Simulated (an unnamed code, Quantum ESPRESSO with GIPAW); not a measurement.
# AlCl3: relaxing the structure ahead of an NMR calculation, part 2 of 2

Aim: relax the atoms and cell of AlCl3 and see how far that moves its NMR shieldings.

DFT, PBEsol, plane-wave PAW (pslibrary 1.0.0 recipes), relaxation.

So far. Step 2 (A first single point): At this level the gap is 5.23 eV on the k-mesh of the self-consistent run, which can miss the band edges.

### Step 3. Relaxation

Lattice and positions are set free, within the symmetry that the program keeps.

relax.in reads:

```
&control
  calculation = 'vc-relax'
  prefix = 'x'
  outdir = './tmp/'
  pseudo_dir = './'
  nstep = 50
  forc_conv_thr = 6.0d-04
  etot_conv_thr = 1.0d-05
/
&system
  ibrav = 0
  nat = 8
  ntyp = 2
  ecutwfc = 55
  ecutrho = 330
  nbnd = 24
/
&electrons
  conv_thr = 1.0d-08
  mixing_beta = 0.7
  electron_maxstep = 100
/
&ions
/
&cell
  press_conv_thr = 0.5
/
ATOMIC_SPECIES
  Cl 35.450 Cl.pbesol-n-kjpaw_psl.1.0.0-gipaw.UPF
  Al 26.982 Al.pbesol-n-kjpaw_psl.1.0.0-gipaw.UPF
CELL_PARAMETERS angstrom
  2.95700000 -5.11700000 0.00000000
  2.95700000 5.11700000 0.00000000
  -1.92533108 0.00000000 5.83875023
ATOMIC_POSITIONS crystal
  Cl 0.78530000 0.78530000 0.77370000
  Cl 0.21470000 0.21470000 0.22630000
  Cl 0.42689000 0.06951000 0.77520000
  Cl 0.93049000 0.57311000 0.22480000
  Cl 0.57311000 0.93049000 0.22480000
  Cl 0.06951000 0.42689000 0.77520000
  Al 0.16620000 0.83380000 0.00000000
  Al 0.83380000 0.16620000 0.00000000
K_POINTS automatic
  3 3 2 0 0 0
```

Launch:

```
> mpirun -np 4 pw.x -nk 4 -in relax.in > relax.out
```

The log of the run:

```text
using ibrav=0 with symmetry is DISCOURAGED, use correct ibrav instead

     bravais-lattice index     =            0
     lattice parameter (alat)  =      11.1682  a.u.
     unit-cell volume          =    1192.3760 (a.u.)^3
     number of atoms/cell      =            8
     number of atomic types    =            2
     number of electrons       =        48.00
     number of Kohn-Sham states=           24
     kinetic-energy cutoff     =      55.0000  Ry
     charge density cutoff     =     330.0000  Ry
     scf convergence threshold =      1.0E-08
     mixing beta               =       0.7000
     number of iterations used =            8  plain     mixing
     energy convergence thresh.=      1.0E-05
     force convergence thresh. =      6.0E-04
     press convergence thresh. =      5.0E-01
     Exchange-correlation= SLA-PW-PSX-PSC
                           (   1   4  10   8   0   0   0)
     nstep                     =           50

     celldm(1)=  11.168192  celldm(2)=   0.000000  celldm(3)=   0.000000
     celldm(4)=   0.000000  celldm(5)=   0.000000  celldm(6)=   0.000000

     crystal axes: (cart. coord. in units of alat)
               a(1) = (   0.500342  -0.865828   0.000000 )
               a(2) = (   0.500342   0.865828   0.000000 )
               a(3) = (  -0.325778   0.000000   0.987952 )

     reciprocal axes: (cart. coord. in units 2 pi/alat)
               b(1) = (  0.999316 -0.577482  0.329525 )
               b(2) = (  0.999316  0.577482  0.329525 )
               b(3) = ( -0.000000  0.000000  1.012195 )

     PseudoPot. # 1 for Cl read from file:
     ./Cl.pbesol-n-kjpaw_psl.1.0.0-gipaw.UPF

     PseudoPot. # 2 for Al read from file:
     ./Al.pbesol-n-kjpaw_psl.1.0.0-gipaw.UPF

     atomic species   valence    mass     pseudopotential
     Cl                7.00    35.45000     Cl( 1.00)
     Al                3.00    26.98200     Al( 1.00)

      4 Sym. Ops., with inversion, found

   Cartesian axes

     site n.     atom                  positions (alat units)
         1        Cl     tau(   1) = (   0.5337836   0.0000000   0.7643786  )
         2        Cl     tau(   2) = (   0.1411235   0.0000000   0.2235736  )
         3        Cl     tau(   3) = (  -0.0041729  -0.3094295   0.7658605  )
         4        Cl     tau(   4) = (   0.6790800  -0.3094295   0.2220916  )
         5        Cl     tau(   5) = (   0.6790800   0.3094295   0.2220916  )
         6        Cl     tau(   6) = (  -0.0041729   0.3094295   0.7658605  )
         7        Al     tau(   7) = (   0.5003424   0.5780265   0.0000000  )
         8        Al     tau(   8) = (   0.5003424  -0.5780265   0.0000000  )

     number of k points=     8
                       cart. coord. in units 2pi/alat
        k(    1) = (   0.0000000   0.0000000   0.0000000), wk =   0.1111111
        k(    2) = (   0.0000000   0.0000000  -0.5060974), wk =   0.1111111
        k(    3) = (   0.3331052   0.1924941   0.1098416), wk =   0.4444444
        k(    4) = (   0.3331052   0.1924941  -0.3962558), wk =   0.4444444
        k(    5) = (   0.6662104   0.0000000   0.2196832), wk =   0.2222222
        k(    6) = (   0.6662104   0.0000000  -0.2864141), wk =   0.2222222
        k(    7) = (  -0.0000000  -0.3849881  -0.0000000), wk =   0.2222222
        k(    8) = (  -0.0000000  -0.3849881  -0.5060974), wk =   0.2222222

     Dense  grid:   120683 G-vectors     FFT dimensions: (  72,  72,  72)

     Smooth grid:    65749 G-vectors     FFT dimensions: (  54,  54,  60)

     Check: negative core charge=   -0.000001

     Initial potential from superposition of free atoms

     starting charge      47.9956, renormalised to      48.0000
     Starting wfcs are   32 randomized atomic wfcs

     Self-consistent Calculation

     iteration #  1     ecut=    55.00 Ry     beta= 0.70
     Davidson diagonalization with overlap
     ethr =  1.00E-02,  avg # of iterations =  2.0

     Threshold (ethr) on eigenvalues was too large:
     Diagonalizing with lowered threshold

     Davidson diagonalization with overlap
     ethr =  3.55E-04,  avg # of iterations =  3.5

     total energy              =    -545.40777995 Ry
     estimated scf accuracy    <       0.15182041 Ry

     iteration #  2     ecut=    55.00 Ry     beta= 0.70
     Davidson diagonalization with overlap
     ethr =  3.16E-04,  avg # of iterations =  2.4

     total energy              =    -545.44512174 Ry
     estimated scf accuracy    <       0.02609819 Ry

     iteration #  3     ecut=    55.00 Ry     beta= 0.70
     Davidson diagonalization with overlap
     ethr =  5.44E-05,  avg # of iterations =  2.0

     total energy              =    -545.44987446 Ry
     estimated scf accuracy    <       0.00128044 Ry

     iteration #  4     ecut=    55.00 Ry     beta= 0.70
     Davidson diagonalization with overlap
     ethr =  2.67E-06,  avg # of iterations =  3.9

     total energy              =    -545.45022121 Ry
     estimated scf accuracy    <       0.00017060 Ry

     iteration #  5     ecut=    55.00 Ry     beta= 0.70
     Davidson diagonalization with overlap
     ethr =  3.55E-07,  avg # of iterations =  2.0

     total energy              =    -545.45023982 Ry
     estimated scf accuracy    <       0.00001302 Ry

     iteration #  6     ecut=    55.00 Ry     beta= 0.70
[...]
atom    2 type  1   force =     0.00203443    0.00000000    0.00449320
     atom    3 type  1   force =     0.00073749    0.00098416   -0.00340922
     atom    4 type  1   force =    -0.00073749    0.00098416    0.00340922
     atom    5 type  1   force =    -0.00073749   -0.00098416    0.00340922
     atom    6 type  1   force =     0.00073749   -0.00098416   -0.00340922
     atom    7 type  2   force =    -0.00000000   -0.00201557   -0.00000000
     atom    8 type  2   force =     0.00000000    0.00201557    0.00000000

     Total force =     0.010456     Total SCF correction =     0.000133

     Computing stress (Cartesian axis) and pressure

          total   stress  (Ry/bohr**3)                   (kbar)     P=        9.58
   0.00004676   0.00000000   0.00000250            6.88        0.00        0.37
  -0.00000000   0.00005316  -0.00000000           -0.00        7.82       -0.00
   0.00000250   0.00000000   0.00009536            0.37        0.00       14.03

     Rough estimate of the error that the scf leaves in this stress (largest component):     0.03 kbar

     BFGS Geometry Optimization
     Energy error            =      5.2E-04 Ry
     Gradient error          =      4.5E-03 Ry/Bohr
     Cell gradient error     =      1.4E+01 kbar

     number of scf cycles    =   1
     number of bfgs steps    =   0

     enthalpy           new  =    -545.4502440005 Ry

     new trust radius        =       0.0164707103 bohr
     new conv_thr            =       0.0000000100 Ry

     new unit-cell volume =   1198.20624 a.u.^3 (   177.55585 Ang^3 )
     density =      2.49390 g/cm^3

CELL_PARAMETERS (angstrom)
   2.960456426  -5.123800782   0.000184839
   2.960456426   5.123800782   0.000184839
  -1.927216617  -0.000000000   5.852550109

ATOMIC_POSITIONS (crystal)
Cl               0.7849853870        0.7849853870        0.7732927730
Cl               0.2150146130        0.2150146130        0.2267072270
Cl               0.4268045097        0.0695262876        0.7748910158
Cl               0.9304737124        0.5731954903        0.2251089842
Cl               0.5731954903        0.9304737124        0.2251089842
Cl               0.0695262876        0.4268045097        0.7748910158
Al               0.1663042205        0.8336957795        0.0000000000
Al               0.8336957795        0.1663042205        0.0000000000

     XML data file
     NEW-OLD atomic charge density approx. for the potential
     New effective cutoffs (rho, wfc):  329.20   54.87

     Check: negative core charge=   -0.000001

     Self-consistent Calculation

     iteration #  1     ecut=    55.00 Ry     beta= 0.70
     Davidson diagonalization with overlap
     ethr =  1.00E-06,  avg # of iterations =  4.0

     Threshold (ethr) on eigenvalues was too large:
     Diagonalizing with lowered threshold

[...]
total energy              =    -545.45063485 Ry
     estimated scf accuracy    <       0.00004150 Ry

     iteration #  2     ecut=    55.00 Ry     beta= 0.70
[...]
total energy              =    -545.45064924 Ry
     estimated scf accuracy    <       0.00003242 Ry

     [... 123 further iterations ...]
[...]
total energy              =    -545.44713319 Ry
[...]
total energy              =    -545.45258298 Ry
[...]
iteration #  7     ecut=    55.00 Ry     beta= 0.70
     Davidson diagonalization with overlap
     ethr =  1.94E-09,  avg # of iterations =  5.0

     total energy              =    -545.45258344 Ry
     estimated scf accuracy    <       0.00000057 Ry

     iteration #  8     ecut=    55.00 Ry     beta= 0.70
     Davidson diagonalization with overlap
     ethr =  1.19E-09,  avg # of iterations =  3.4

     total energy              =    -545.45258359 Ry
     estimated scf accuracy    <       0.00000002 Ry

     iteration #  9     ecut=    55.00 Ry     beta= 0.70
     Davidson diagonalization with overlap
     ethr =  3.45E-11,  avg # of iterations =  2.9

     total energy              =    -545.45258359 Ry
     estimated scf accuracy    <          1.4E-09 Ry

     iteration # 10     ecut=    55.00 Ry     beta= 0.70
     Davidson diagonalization with overlap
     ethr =  2.98E-12,  avg # of iterations =  4.8

     total energy              =    -545.45258360 Ry
     estimated scf accuracy    <          6.5E-10 Ry

     iteration # 11     ecut=    55.00 Ry     beta= 0.70
     Davidson diagonalization with overlap
     ethr =  1.35E-12,  avg # of iterations =  2.0

     End of self-consistent calculation
     [one-electron energies left out]

!    total energy              =    -545.45258360 Ry
     total all-electron energy =     -6500.046468 Ry
     estimated scf accuracy    <          2.5E-11 Ry

     The total energy is the sum of the following terms:
     one-electron contribution =     -41.65174477 Ry
     hartree contribution      =      43.08001030 Ry
     xc contribution           =     -69.69978376 Ry
     ewald contribution        =    -144.98936297 Ry
     one-center paw contrib.   =    -332.19170240 Ry

     convergence has been achieved in  11 iterations

     Forces acting on atoms (cartesian axes, Ry/au):

     atom    1 type  1   force =     0.00003393    0.00000000    0.00008493
     atom    2 type  1   force =    -0.00003393   -0.00000000   -0.00008493
     atom    3 type  1   force =     0.00004419    0.00006943   -0.00005430
     atom    4 type  1   force =    -0.00004419    0.00006943    0.00005430
     atom    5 type  1   force =    -0.00004419   -0.00006943    0.00005430
     atom    6 type  1   force =     0.00004419   -0.00006943   -0.00005430
     atom    7 type  2   force =     0.00000000    0.00026449    0.00000000
     atom    8 type  2   force =     0.00000000   -0.00026449    0.00000000

     Total force =     0.000442     Total SCF correction =     0.000009

     Computing stress (Cartesian axis) and pressure

          total   stress  (Ry/bohr**3)                   (kbar)     P=       -0.06
   0.00000024  -0.00000000  -0.00000047            0.04       -0.00       -0.07
  -0.00000000  -0.00000126  -0.00000000           -0.00       -0.19       -0.00
  -0.00000047  -0.00000000  -0.00000029           -0.07       -0.00       -0.04

     Rough estimate of the error that the scf leaves in this stress (largest component):     0.00 kbar

     XML data file, charge density, pseudopotentials, collected wavefunctions

   JOB DONE.
```

The steps of the relaxation:

```csv
step,energy less that of the first step (eV),largest force (eV/Å),volume (Å³)
1,0.0000,0.1268,176.69
2,-0.0056,0.0429,177.56
3,-0.0082,0.0323,178.41
4,-0.0093,0.0701,179.05
5,-0.0105,0.0964,179.78
6,-0.0126,0.1129,180.77
7,-0.0155,0.1141,182.18
8,-0.0191,0.0905,184.21
9,-0.0214,0.0575,186.18
10,-0.0220,0.0539,186.89
11,-0.0228,0.0622,187.50
12,-0.0237,0.0677,188.02
13,-0.0246,0.0548,188.47
14,-0.0253,0.0522,188.95
15,-0.0259,0.0306,189.61
16,-0.0264,0.0298,190.37
17,-0.0267,0.0264,190.86
18,-0.0268,0.0142,191.05
19,-0.0268,0.0068,190.95
20,-0.0318,0.0068,190.95
```

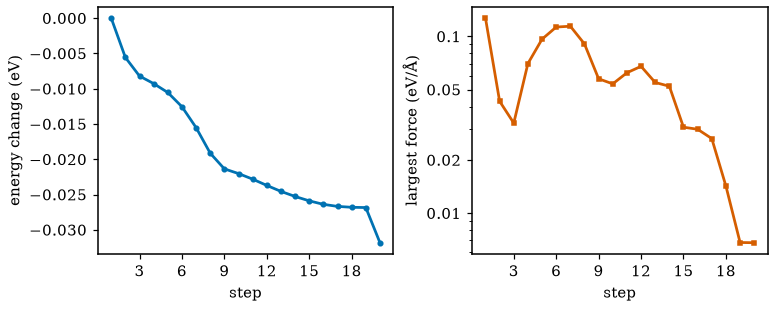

Energy and largest force along the relaxation.

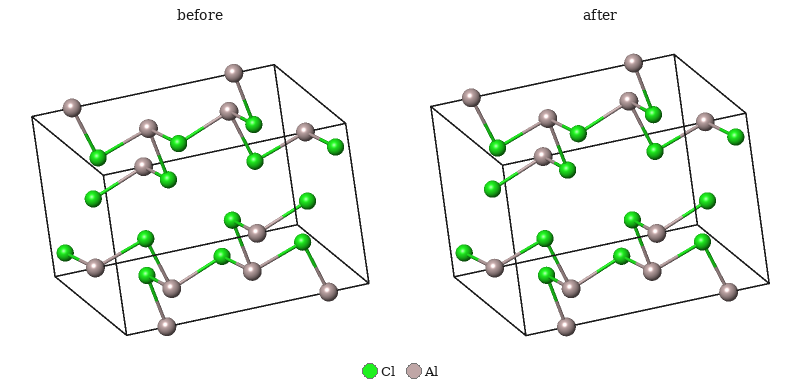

The structure before and after the relaxation, drawn at the same scale.

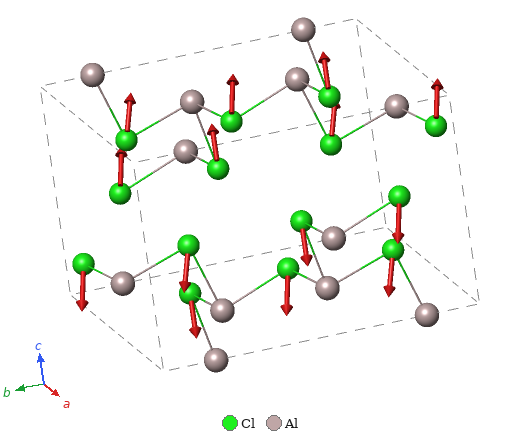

Displacements in the relaxation, exaggerated, measured against the changing cell; the longest in the cell stands for 0.09 Å. Some periodic images of atoms are drawn too.

```csv
cell as run,before,after,change
a (Å),5.910,5.932,+0.4 %
b (Å),5.910,5.932,+0.4 %
c (Å),6.148,6.553,+6.6 %
α (°),99.01,98.42,-0.6 %
β (°),99.01,98.42,-0.6 %
γ (°),119.95,120.01,+0.0 %
volume (Å³/atom),22.09,23.87,+8.1 %
```

The atoms that moved most (Å, as changes of fractional coordinates times the final cell):

```csv
atom,dx,dy,dz,length
Cl2,-0.006,0.000,-0.088,0.088
Cl1,0.006,0.000,0.088,0.088
Cl3,-0.004,-0.010,0.080,0.081
Cl6,-0.004,0.010,0.080,0.081
Cl4,0.004,-0.010,-0.080,0.081
Cl5,0.004,0.010,-0.080,0.081
```

Final coordinates:

```
CELL_PARAMETERS angstrom
2.96578 -5.13766 0.00273
2.96578 5.13766 0.00273
-1.92567 0.00000 6.26404
ATOMIC_POSITIONS crystal
Cl 0.79080 0.79080 0.78769
Cl 0.20920 0.20920 0.21231
Cl 0.43140 0.07212 0.78801
Cl 0.92788 0.56860 0.21199
Cl 0.56860 0.92788 0.21199
Cl 0.07212 0.43140 0.78801
Al 0.16666 0.83334 0.00000
Al 0.83334 0.16666 0.00000
```

The relaxation ends with a largest force of 0.0068 eV/Å.

### Step 4. Shieldings on the relaxed structure

The current that a uniform magnetic field induces gives the shielding at each nucleus.

pw.x and gipaw.x (a patched development version of Quantum ESPRESSO), PBEsol, 55 Ry, mesh 3×3×3.

nmr.in reads:

```
&inputgipaw
  job = 'nmr'
  prefix = 'x'
  tmp_dir = './tmp/'
  restart_mode = 'from_scratch'
  verbosity = 'low'
  q_gipaw = 0.01
  spline_ps = .true.
  conv_threshold = 1.0d-11
  use_nmr_macroscopic_shape = .false.
  pawproj(1) = .true.
  pawproj(2) = .true.
/
```

Launch:

```
> mpirun -np 4 gipaw.x -in nmr.in > nmr.out
```

The log of the run:

```text
[banner, memory and clock lines left out]
[a note of our patched build left out]

     Parallelizing q-star over 1 images

     IMPORTANT: XC functional enforced from input :
     Exchange-correlation= PBESOL
                           (   1   4  10   8   0   0   0)
     Any further DFT definition will be discarded
     Please, verify this is what you really want

     Check: negative core charge=   -0.000001
[...]
alpha_pv=     29.1675 eV

     spline_ps is .false., expect some extrapolation errors

     q-space interpolation up to    66.00 Rydberg

     GIPAW job: nmr
     NMR macroscopic correction: no
[...]
Computing the magnetic susceptibility     isolve=0    ethr=  0.1000E-10
     Starting from scratch
     k-point #    1 of    10      pool #  1
[...]
End of magnetic susceptibility calculation

     f-sum rule (1st term):
           -51.8444         -0.0000         -0.0001
            -0.0000        -51.8439         -0.0000
            -0.0001          0.0000        -51.8189

[...]
Total NMR chemical shifts in ppm: ---------------------------------------
     (adopting the Simpson convention for anisotropy and asymmetry)-----------

     Atom  1  Cl  pos: (  0.535016  0.000000  0.832472)  Total sigma:         595.41
[...]
Cl      1    anisotropy:   -236.44    eta:    0.5527
[...]
Atom  2  Cl  pos: (  0.140260  0.000000  0.224379)  Total sigma:         595.41
[...]
Atom  3  Cl  pos: ( -0.004064 -0.311159  0.832316)  Total sigma:         594.44
[...]
Cl      3    anisotropy:   -236.27    eta:    0.5364
[...]
Atom  4  Cl  pos: (  0.679340 -0.311159  0.224535)  Total sigma:         594.44
[...]
Atom  5  Cl  pos: (  0.679340  0.311159  0.224535)  Total sigma:         594.44
[...]
Atom  6  Cl  pos: ( -0.004064  0.311159  0.832316)  Total sigma:         594.44
[...]
Atom  7  Al  pos: (  0.499943  0.577384  0.000459)  Total sigma:         532.33
[...]
Al      7    anisotropy:    -11.00    eta:    0.0050
[...]
Atom  8  Al  pos: (  0.499943 -0.577384  0.000459)  Total sigma:         532.33
[...]
```

Before and after:

```csv
site,atom no.,mean bond before (Å),after (Å),σ_iso before (ppm),after (ppm)
Cl(1),1,2.310,2.323,595.3,595.4
Cl(2),3,2.314,2.322,590.4,594.4
Al,7,2.313,2.323,532.8,532.3
```

### Step 5. Summary of results

```json
{"σ_iso of Cl(1)": "595.4 ppm", "σ_iso of Cl(2)": "594.4 ppm", "σ_iso of Al": "532.3 ppm"}
```

**Reading.** The largest change of shielding is +4.0 ppm, on Cl(2). The largest move of an atom is 0.088 Å in the cell's frame. This build of gipaw.x prints that it is not audited and that its numbers are no references by themselves. The session's other runs are not shown; 1 of its 17 runs failed.

[Banner, clock, file and message-heading lines were taken out of the pw.x and gipaw.x logs.]

[Logs are printed without paths, hosts, clocks, repeated set-up lines and the standing remarks that a program may print on its own settings, such as how far it seeks lower states.]

[Hosts, paths, dates, database ids (printed as entryN), source tags and the programs' standing remarks are cut or masked in the printed files.]

[This study's Quantum ESPRESSO runs used a patched development version (8.0dev).]
